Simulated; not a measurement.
# BC24: geometry relaxation (part 1 of 4)

- system: BC24 (slab, 25 atoms in the cell)
- method: DFT PBE+D3(BJ), scalar-relativistic, plane waves, PAW, spin-polarised

The structure derives from an entry of the Crystallography Open Database. The input holds or restrains some coordinates. Forces given for the steps count only the free coordinates. It belongs to a series of runs on one base structure; here: B put near a bridge C-C site.

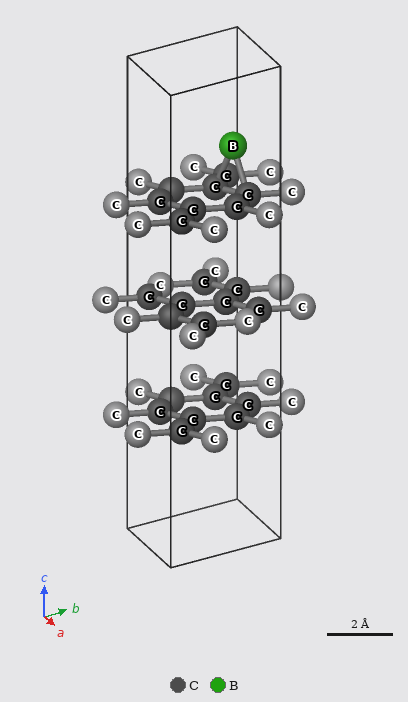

*The starting structure (ball-and-stick view of the cell of the calculation, with the vacuum cut short, seen slightly off an axis; neighbours outside the cell are drawn fainter). An atom can appear more than once, as a periodic image.*

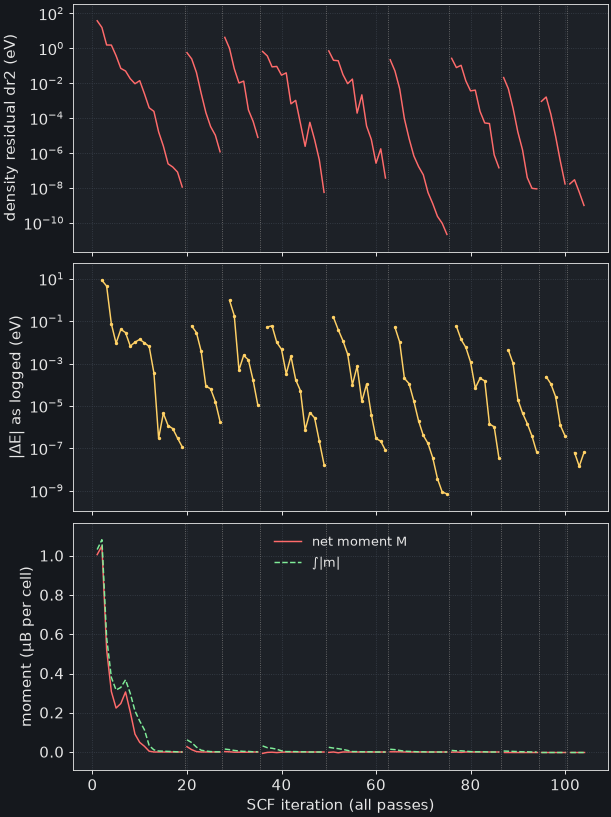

*Convergence of the self-consistent field: density residual dr2, size of the energy change and magnetic moment against the SCF iteration. The dotted lines part the SCF passes of the relaxation: geometry steps, rejected trials and re-solves on a re-selected basis.*

The 10 passes take 4 to 19 iterations each, 104 in all. The net moment goes from 1.0 to 0.0 μB per cell, and ∫|m| falls to zero.

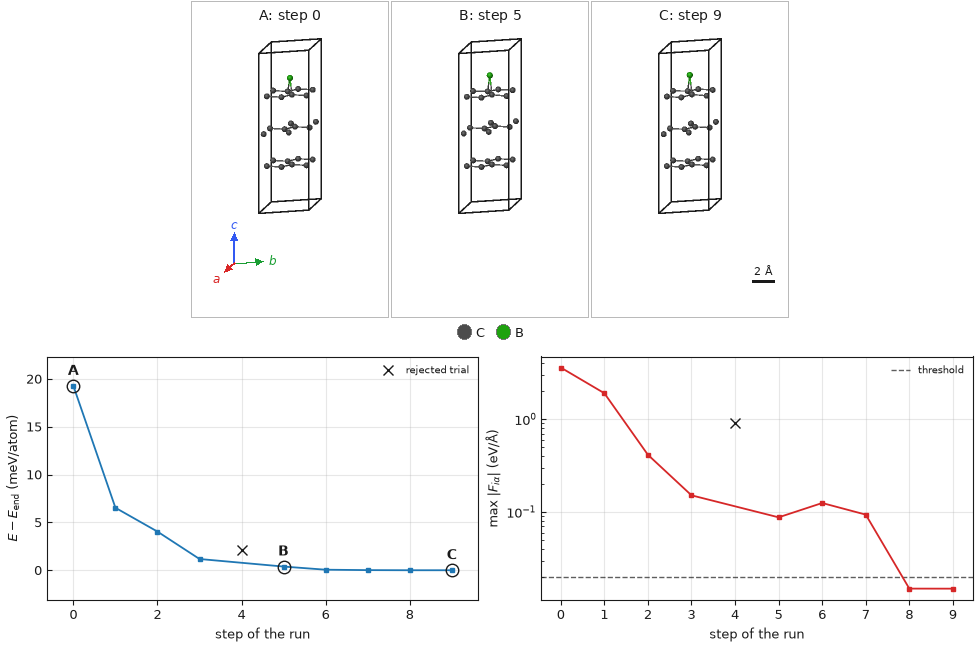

*Frames of the restrained relaxation (ball-and-stick view of the cell of the calculation, with the vacuum cut short (origin shifted), seen slightly off an axis) above the curves, on which the letters mark them (the first geometry is step 0 here and step 1 in the log).*

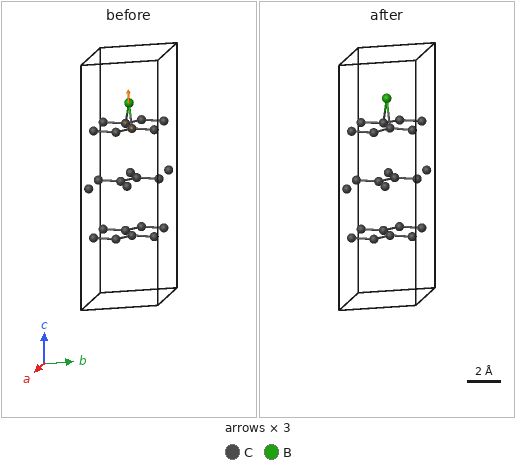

*Before (left) and after (right) the restrained relaxation, at one scale (ball-and-stick view of the cell of the calculation, with the vacuum cut short (origin shifted), seen slightly off an axis). The orange arrows give the displacements, magnified 3 times.*

The energy falls by 19.3 meV per atom in 9 geometry steps. The largest force component goes from 3.6 to 0.015 eV/Å. The line search rejected the trial step at point 4 (counted from 0) and went back. The largest move is that of B25, 0.28 Å. By element the largest moves are B 0.28 Å, C 0.04 Å. The cell doesn't change. Among the contacts that change: C24–B25 1.613 → 1.867 Å, C20–B25 1.673 → 1.878 Å, C20–C24 1.423 → 1.457 Å, C19–C23 1.423 → 1.441 Å. Among the angles that change: C20–B25–C24 51.3° → 45.8°, C24–C20–B25 62.2° → 66.7°. (Atoms are counted from 1 in the order of the input.)

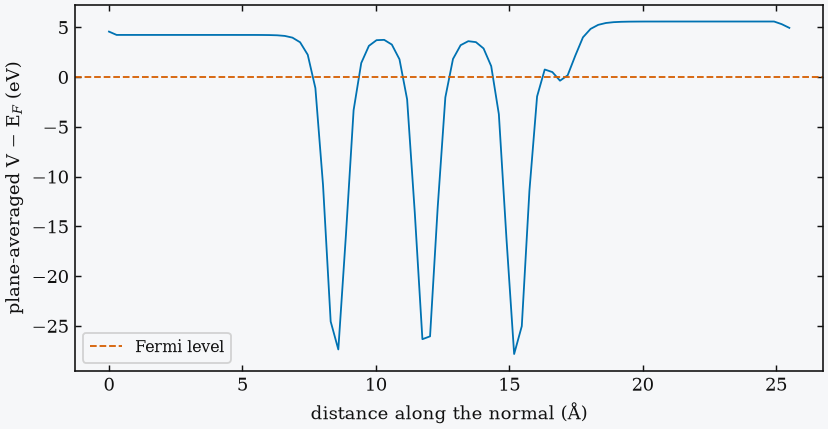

*Plane average of the electrostatic potential energy of an electron across the cell, from the Fermi level.*

The vacuum level lies 5.58 eV above the Fermi level on the upper side and 4.23 eV on the lower.

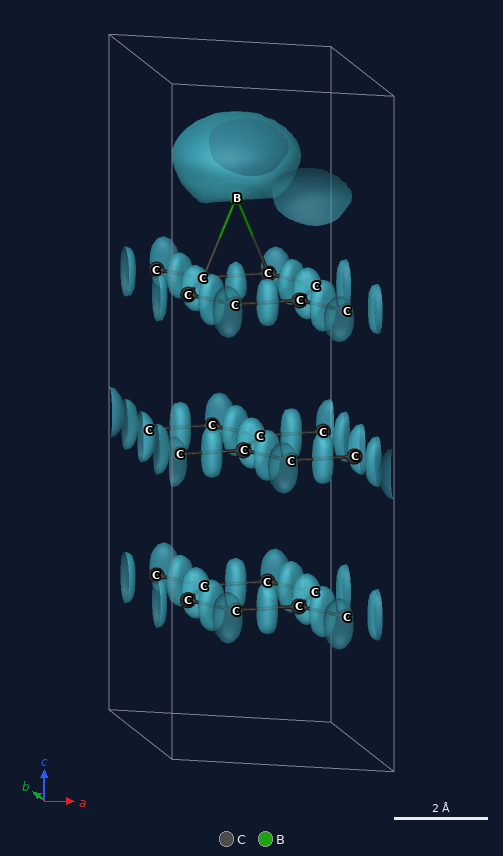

*Isosurface of the ELF at 0.85 (cyan), seen slightly off an axis. Core shells and regions of very low density are left out. Sticks mark near contacts.*

Values along the shortest contacts: B–C (1.87 Å): the ELF peaks at about 0.75 between the atoms, as expected for localised, shared-pair bonding. Core electrons are frozen (PAW), so the fields are smoothed inside the atomic spheres.

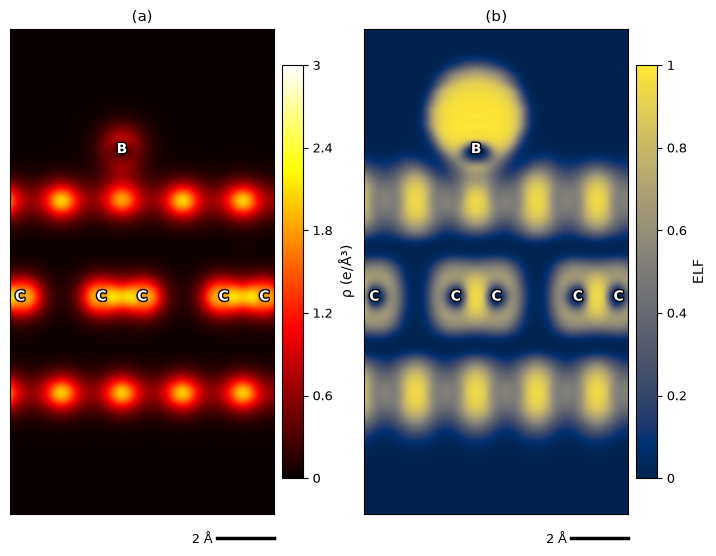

*(a) valence electron density; (b) ELF on the (110) plane of the calculation cell, a cut from vacuum to vacuum.*

C–C (1.42 Å): ρ is about 2 e/Å³ halfway; the ELF peaks at about 0.95 between the atoms (localised, shared-pair bonding). The density dies away to nearly zero in the vacuum.

These pictures come from the run below.

### The input
```yaml
crystal:
  lattice:
    - [4.9312517595, 0.0, 0.0]
    - [-2.4656258798, 4.2683435428, 0.0]
    - [0.0, 0.0, 25.7842703282]
  atoms:
    - { symbol: C, position: [0.3333498312, 0.1666996623, 0.3296583495] }
    - { symbol: C, position: [0.3333498311, 0.6666996623, 0.3296583495] }
    - { symbol: C, position: [0.8333498312, 0.1666996623, 0.3296583495] }
    - { symbol: C, position: [0.8333498311, 0.6666996623, 0.3296583495] }
    - { symbol: C, position: [0.6666501688, 0.3333003377, 0.3296583495] }
    - { symbol: C, position: [0.6666501688, 0.8333003377, 0.3296583495] }
    - { symbol: C, position: [0.1666501688, 0.3333003377, 0.3296583495] }
    - { symbol: C, position: [0.1666501688, 0.8333003377, 0.3296583495] }
    - { symbol: C, position: [0.5833498311, 0.1666996623, 0.4612166648] }
    - { symbol: C, position: [0.5833498311, 0.6666996623, 0.4612166648] }
    - { symbol: C, position: [0.0833498312, 0.1666996623, 0.4612166648] }
    - { symbol: C, position: [0.0833498311, 0.6666996623, 0.4612166648] }
    - { symbol: C, position: [0.9166501688, 0.3333003377, 0.4612166648] }
    - { symbol: C, position: [0.9166501688, 0.8333003377, 0.4612166648] }
    - { symbol: C, position: [0.4166501688, 0.3333003377, 0.4612166648] }
    - { symbol: C, position: [0.4166501688, 0.8333003377, 0.4612166648] }
    - { symbol: C, position: [0.8333498312, 0.1666996623, 0.59277498] }
    - { symbol: C, position: [0.8333498311, 0.6666996623, 0.59277498] }
    - { symbol: C, position: [0.3333498312, 0.1666996623, 0.59277498] }
    - { symbol: C, position: [0.3333498311, 0.6666996623, 0.59277498] }
    - { symbol: C, position: [0.1666501688, 0.3333003377, 0.59277498] }
    - { symbol: C, position: [0.1666501688, 0.8333003377, 0.59277498] }
    - { symbol: C, position: [0.6666501688, 0.3333003377, 0.59277498] }
    - { symbol: C, position: [0.6666501688, 0.8333003377, 0.59277498] }
    - { symbol: B, position: [0.5162672472, 0.7581999023, 0.6501743162], spin: 1.0 }
basis:
  ecutwfc: 420
kpoints:
  mp_grid: { grid: [6, 6, 1] }
hamiltonian:
  xc: pbe
  dispersion: d3bj
scf:
  occupations: { method: gaussian, width: 0.05 }
output:
  forces: true
  eigenvalues: true
  populations: true
  write_density: true
  write_potential: true
  elf: true
  volumetric_format: npy
magnetization:
  spin_polarized: true
relax:
  adjacent_minimum: "off"
  f_tol: 0.02
  max_steps: 70
  constraints: [{ sites: [0, 1, 2, 3, 4, 5, 6, 7] }]
efield:
  axis: 3
  dipole_correction: true
  ramp_width: 0.04
```

Launch command:
```bash
dft run input.yaml --threads 4 --pin off --max-ram 10240MiB --backend cpu --events-out ev --progress --plain --runs-dir out
```

### Output
```
Engine: dft, aarch64-unknown-linux-gnu
Pseudopotentials: kind: paw
Pseudopotential: C, paw, valence charge 4, recommended cutoff 420 eV (normal), C.paw
Pseudopotential: B, paw, valence charge 3, recommended cutoff 420 eV (normal), B.paw
Functional definition: PBE
  parameter kappa = 0.804
  parameter beta = 0.06672455060314922
  exchange = pbe_x(kappa = kappa, mu = beta*pi^2/3)
  correlation = pbe_c(beta = beta)
Crystal: 25 atoms, lattice volume = 542.714 Å³
Basis set: ecut = 420 eV, 10629 PW (Γ), exchange–correlation on 72×72×360 points (8 copies of the dense FFT grid, shifted against one another)
Bands: 75, of which v1, the nominal top of the filled ones, is band 50 counted from 1 (49 counted from 0)
Symmetry: 1 space group operations
k-points: 20 of 36 (time reversal used)
Non-local potential: C, projectors of the file, l = 0: 2, l = 1: 2, l = 2: 1
Non-local potential: B, projectors of the file, l = 0: 2, l = 1: 2, l = 2: 1
PAW form: soft (Blöchl's): semilocal exchange-correlation on the pseudo side does not see the compensation charge
PAW one-centre angular grid: C, 110 points (default); XC on 64 Gauss nodes
PAW one-centre angular grid: B, 110 points (default); XC on 64 Gauss nodes
Starting moments: Σ|m| = 1 μB on 1 of 25 sites
Initial wavefunctions: pseudopotential atomic-orbital guess
Functional: x = pbe(κ = 0.804, μ = 0.2195149727645171), c = pbe(β = 0.06672455060314922)
```

Timing: the PBE+D3(BJ) relaxation behind this (25 atoms in its input) needed 15 min (wall time) on 4 threads of Arm Neoverse V1, with a peak memory of 2 GiB. The host was shared, and the program was a development build.
